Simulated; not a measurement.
Run report: Cu, single-point calculation

The run: single-point calculation of Cu (I4/mmm, 1 atom in the cell). Method and program: DFT PBE, scalar-relativistic, plane waves, PAW, no spin polarisation.

The structure derives from a Materials Project entry. It belongs to a series of runs on one base structure; here: input fault: a cutoff far under the potentials' need.

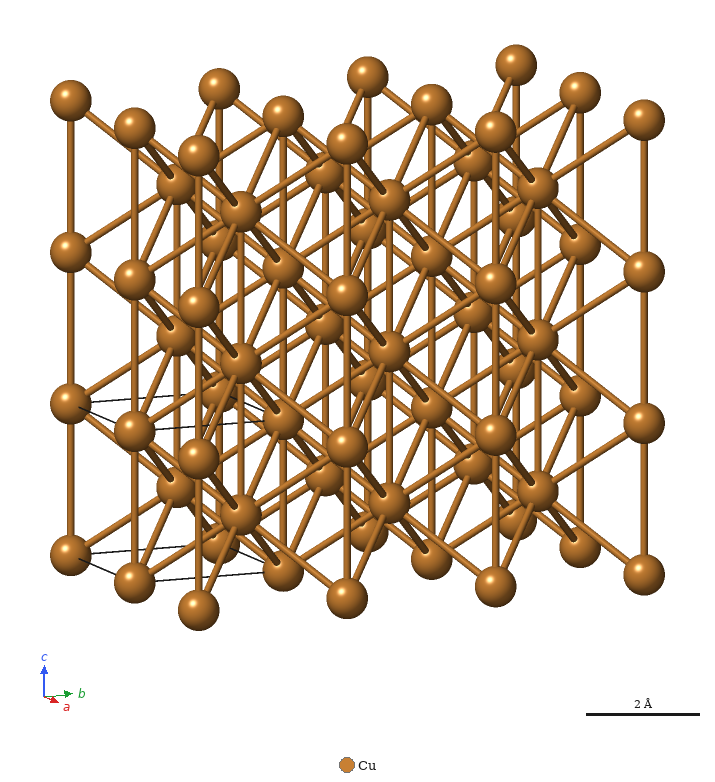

The input geometry (ball-and-stick view of the cell 2 times as large as that of the calculation, set on its symmetry axes, repeated 2 × 3 × 3, seen slightly off an axis).

**Input file**
```yaml
crystal:
  lattice:
    - [-1.44279332, 1.44279332, 1.37608145]
    - [1.44279332, -1.44279332, 1.37608145]
    - [1.44279332, 1.44279332, -1.37608145]
  atoms:
    - { symbol: Cu, position: [0.0, 0.0, 0.0] }
basis:
  ecutwfc: 90
kpoints:
  mp_grid: { grid: [20, 20, 20] }
hamiltonian:
  xc: pbe
scf:
  occupations: { method: gaussian, width: 0.1 }
  max_iter: 84
output:
  forces: true
  stress: true
  eigenvalues: true
```

Run on 1 thread of Intel Xeon @ 2.50GHz (Skylake/Cascade Lake), 189 GiB of memory available, shared host.

Launch command:
```bash
dft run input.yaml --threads 1 --pin off --max-ram 2560MiB --backend cpu --events-out ev --progress --plain --runs-dir out
```

**What the program printed**
```
Warning: basis.ecutwfc = 90 eV is below the records' recommended 420 eV, and the density's cutoff is lower with it unless basis.ecutrho_ratio is high enough to keep the records' density cutoff: compare with a run at a higher cutoff
Engine: dft, x86_64-unknown-linux-gnu
Pseudopotentials: kind: paw
Pseudopotential: Cu, paw, valence charge 19, recommended cutoff 420 eV (normal), Cu.paw
Functional definition: PBE
  parameter kappa = 0.804
  parameter beta = 0.06672455060314922
  exchange = pbe_x(kappa = kappa, mu = beta*pi^2/3)
  correlation = pbe_c(beta = beta)
Crystal: 1 atoms, lattice volume = 11.458 Å³
Basis set: ecut = 90 eV, 19 PW (Γ), exchange–correlation on 16×16×16 points (8 copies of the dense FFT grid, shifted against one another)
Bands: 14, of which v1, the nominal top of the filled ones, is band 10 counted from 1 (9 counted from 0)
Symmetry: 16 space group operations
Space group: I4/mmm (ITA 139), of the structure as read, at distance tolerance 2.3e-5 Å
k-points: 641 of 8000
Non-local potential: Cu, projectors of the file, l = 0: 3, l = 1: 2, l = 2: 3, l = 3: 1
PAW form: soft (Blöchl's): semilocal exchange-correlation on the pseudo side does not see the compensation charge
PAW one-centre angular grid: Cu, 590 points (default); XC on 64 Gauss nodes
Initial density: superposition of atomic densities (neutral atoms: chi_scale 0, normalization atom), corrected by the library's trained network
Initial wavefunctions: pseudopotential atomic-orbital guess
Functional: x = pbe(κ = 0.804, μ = 0.2195149727645171), c = pbe(β = 0.06672455060314922)
SCF iter   1: F=—  HF=-6288.124019 eV  |F-HF|=—  |Δ(HF+E_count)|=         —  Δρ=3.02e0  dr2=5.37e2  ethr=1.77e-3  ⟨swp⟩=1.0  Hψ=14220  notcnv=0
preconditioner: auto → LDOS  [metal: Δε(μ)=0.007 eV  Ē_g=17.011 eV  σ=0.100 eV  W_gap=0.04  n_scr=0 (ndim 8)  ℏωp=36.4 eV  f_vac=0.115  D(μ)=1.31/eV (n_scr^D=16)  β→1.0]
SCF iter   2: F=—  HF=-5854.525545 eV  |F-HF|=—  |Δ(HF+E_count)|=    4.34e2  Δρ=8.47e-1  dr2=4.56e1  ethr=1.77e-3  ⟨swp⟩=1.9  Hψ=19388  notcnv=0  defer=4
preconditioner: auto → none  [metal: Δε(μ)=0.046 eV  Ē_g=27.734 eV  σ=0.100 eV  W_gap=0.25  n_scr=0 (ndim 8)  ℏωp=20.0 eV  f_vac=0.133  D(μ)=0.35/eV (n_scr^D=0)  β→0.5]
SCF iter   3: F=—  HF=-5841.532396 eV  |F-HF|=—  |Δ(HF+E_count)|=    1.30e1  Δρ=2.23e-1  dr2=3.15e0  ethr=1.77e-3  ⟨swp⟩=1.4  Hψ=14859  notcnv=0  defer=134
SCF iter   4: F=—  HF=-5840.743448 eV  |F-HF|=—  |Δ(HF+E_count)|=   7.89e-1  Δρ=2.22e-2  dr2=3.26e-2  ethr=1.77e-3  ⟨swp⟩=1.3  Hψ=14076  notcnv=0  defer=129
SCF iter   5: F=—  HF=-5840.720500 eV  |F-HF|=—  |Δ(HF+E_count)|=   2.29e-2  Δρ=3.46e-3  dr2=9.47e-4  ethr=1.72e-4  ⟨swp⟩=1.0  Hψ=13580  notcnv=0  defer=126
SCF iter   6: F=—  HF=-5840.719933 eV  |F-HF|=—  |Δ(HF+E_count)|=   5.66e-4  Δρ=9.58e-4  dr2=7.53e-5  ethr=4.99e-6  ⟨swp⟩=1.0  Hψ=11198  notcnv=0  defer=126
SCF iter   7: F=—  HF=-5840.714647 eV  |F-HF|=—  |Δ(HF+E_count)|=   5.29e-3  Δρ=6.14e-5  dr2=3.08e-7  ethr=3.96e-7  ⟨swp⟩=1.4  Hψ=9316  notcnv=0  defer=126
SCF iter   8: F=-5840.714647 eV  HF=-5840.714647 eV  |F-HF|=2.96e-9  |Δ(HF+E_count)|=   2.72e-8  Δρ=1.38e-5  dr2=1.17e-8  ethr=5.26e-10  ⟨swp⟩=3.6  Hψ=23847  notcnv=0
SCF 1 converged in 8 iterations: F = -5840.714647 eV  dr2 = 1.17e-8
  greatest PAW one-centre occupation: 1.766 electrons in one spin orbital (limit 2), on the Cu atom at site 0 (counted from 0), in its partial waves of l = 1
```

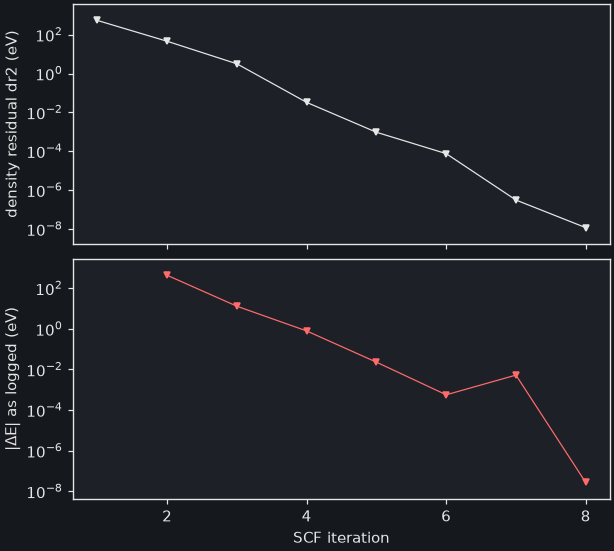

Convergence of the self-consistent field: density residual dr2 and size of the energy change against the SCF iteration. The residual falls at every step.

```
SCF converged after 8 iterations
Free energy (F): -5840.714647 eV
Harris-Foulkes:  -5840.714647 eV  (|F-HF|=2.96e-9)
Internal energy: -5840.712144 eV  (E = F + TS)
E sigma→0 (E₀):  -5840.713395 eV
Entropy (-TS):   -0.002504 eV (-2.504 meV/atom)
Fermi energy:    22.371867 eV
--- Per-component energies (eV) ---
  E_band       = -845.949909
  E_kinetic    = 599.737417
  E_local      = -2294.105028  (includes V_loc(G=0)·N_el)
  E_nonlocal   = 295.883439
  E_hartree    = 616.094895
  E_xc         = -166.569460
  E_vxc        = -216.768900  (∫ρ·V_xc dr)
  E_paw        = -1555.720952  (= ΣΔE_a)
  E_vpaw       = -456.784379  (= ΣTr[D̂ρ^β])
  E_aug_tail   = -6.097804  (compensation charges beyond the density's cutoff)
  E_ewald      = -3329.934651
  E_smearing   = -0.002504  (= −TS)
  E_closure    = 0.000000  (closes the sum)
  Σ components = -5840.714647   (vs F -5840.714647, Δ=0.00e0)
--- Forces (eV/Å), atoms counted from 1 ---
  atom   1  Cu     0.00000000    -0.00000000     0.00000000
  max |Σ_I F_I| component: 7.40e-32 eV/Å
--- Stress (GPa, compression-positive) ---
     -297.475895       0.000000       0.000000
        0.000000    -297.475895       0.000000
        0.000000       0.000000    -420.628856
  P = ⅓ Tr σ = -338.5269 GPa (-3385.269 kbar)
--- Band table (eV; the first three rows and the last of 641) ---
  k-point 0: bands = ["-142.2288", "-74.5527", "-69.4358", "-69.4358", "-17.4767", "-13.5883", "13.4299", "22.2972", "22.2972", "23.3221", "50.7198", "50.7198", "52.0182", "57.6481"]
  k-point 1: bands = ["-142.3103", "-74.5791", "-69.4736", "-69.3849", "-17.4068", "-13.4567", "13.5094", "22.2800", "22.3032", "23.2498", "50.2665", "50.6423", "52.1532", "58.1616"]
  k-point 2: bands = ["-142.5463", "-74.6576", "-69.5854", "-69.2344", "-17.1982", "-13.0644", "13.7470", "22.2330", "22.3223", "23.0349", "49.2663", "50.4060", "52.5574", "58.0158"]
  k-point 640: bands = ["-114.2831", "-45.4095", "-39.5745", "-39.5745", "11.8012", "11.8012", "15.5644", "29.1474", "29.5668", "40.9604", "40.9604", "42.2458", "47.0109", "60.4969"]
```

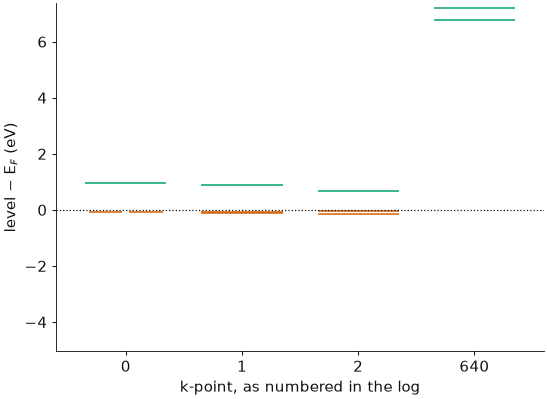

Kohn–Sham levels near the Fermi level (dotted) at the few k-points that the log prints; levels within 0.02 eV of each other stand side by side. The system is metallic on the full mesh.

**Key numbers**

```json
{"quantity": "outcome", "value": "converged"}
{"quantity": "space group (tolerance 0.01 Å)", "value": "I4/mmm (139)"}
{"quantity": "electrons treated", "value": "19"}
{"quantity": "free energy", "value": "−5840.7146 eV"}
{"quantity": "Fermi energy", "value": "22.372 eV"}
{"quantity": "gap on the k-point mesh", "value": "none (metallic)"}
{"quantity": "pressure", "value": "−338.53 GPa"}
{"quantity": "largest force (length of the vector)", "value": "under 0.001 eV/Å"}
{"quantity": "wall time", "value": "6.5 s"}
{"quantity": "peak memory", "value": "0.31 GiB"}
```

**Notes**

The program warns: the cutoff is below the recommended one.
